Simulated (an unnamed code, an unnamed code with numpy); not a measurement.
## NaH: pressure against V/V0, fitted and tested on a withheld row

System: NaH, 1 Na and 1 H in the cell, space group Fm-3m. Cell as run: a = 3.388, b = 3.388, c = 3.388 Å, angles 60.0, 60.0, 60.0°, 2 atoms. From the study “NaH: band edges against volume”.

Method: DFT PBEsol, scalar-relativistic, plane waves, PAW (unnamed code). Settings shared by all rows: cutoff 420 eV, 8×8×8 k-mesh. A parabola through the 4 points from -1.2 to 1.7 GPa with the conduction minimum at L gives a gap of 3.61 eV and a slope of 66 meV/GPa at zero pressure. Semilocal functionals usually give gaps that are too small, and light masses that are too light along with them.

The table, with one value held back:

```csv
V/V0,pressure (GPa)
0.85,5.29
0.9,3.08
0.94,1.67
0.97,?
1.03,-0.67
1.06,-1.25
```

**Question.** Fit the rows given and predict the pressure at V/V0 = 0.97.

**Law.** The bulk modulus is B = −dP/d ln V, and it changes with volume, so the pressure is fitted as a parabola in u = ln(V/0.97). In symbols, P = c0 + c1 u + c2 u², with pressure in GPa.

**Fit.** Least squares on 5 rows gives c0 = 0.75678, c1 = -27.2259 and c2 = 53.3855.

```csv
V/V0,u,computed,fit,computed − fit
0.85,-0.13206,5.29,5.283,0.007
0.9,-0.074901,3.08,3.096,-0.016
0.94,-0.031416,1.67,1.665,0.005
1.03,0.060018,-0.67,-0.685,0.015
1.06,0.088728,-1.25,-1.239,-0.011
```

At V = 0.97, where u = 0, the slope gives B = −dP/d ln V = 27.2 GPa. The fit crosses zero pressure at u = 0.0295, V = 0.999.

**Prediction.** At V/V0 = 0.97, u = 0, so the law predicts 0.757 GPa. The computed value is 0.78 GPa, 0.023 above the prediction. The row lies between fitted rows, so this is an interpolation. The miss is 2 times the rms residual of the fit, 0.012.

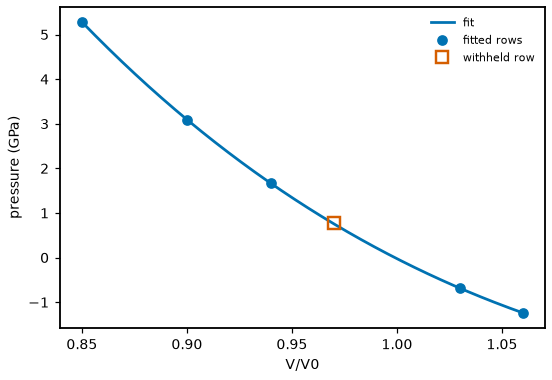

The rows, the fitted law and the withheld row.

Wall times in the study that this comes from, which may hold more runs than are used here (unnamed code, PBEsol, NaH, 2 atoms, cutoff 420 eV), all on 4 threads of Arm Neoverse V1, shared host:

| run | k-mesh | dense mesh | runs | wall time |
| --- | --- | --- | --- | --- |
| SCF | 6×6×6 | – | 1 | 0.27 s |
| cell relaxation | 8×8×8 | – | 2 | 0.58 to 1.1 s each |
| SCF | 8×8×8 | – | 6 | 0.32 to 0.38 s each |
| SCF, dense-mesh levels and bands, from a saved state | 8×8×8 | 16×16×16 | 1 | 0.8 s |
| SCF and states at listed k-points, from a saved state | 8×8×8 | – | 16 | 0.4 to 0.82 s each |
| SCF, dense-mesh levels and bands, from a saved state | 8×8×8 | 18×18×18 | 5 | 0.89 to 0.92 s each |

[Launcher and loader lines and one remark on files are left out of these logs.]

[Logs are printed without paths, hosts, clocks, repeated set-up lines and the standing remarks that a program may print on its own settings, such as how far it seeks lower states.]

[Hosts, paths, dates, database ids (printed as entryN), source tags and the programs' standing remarks are cut or masked in the printed files.]
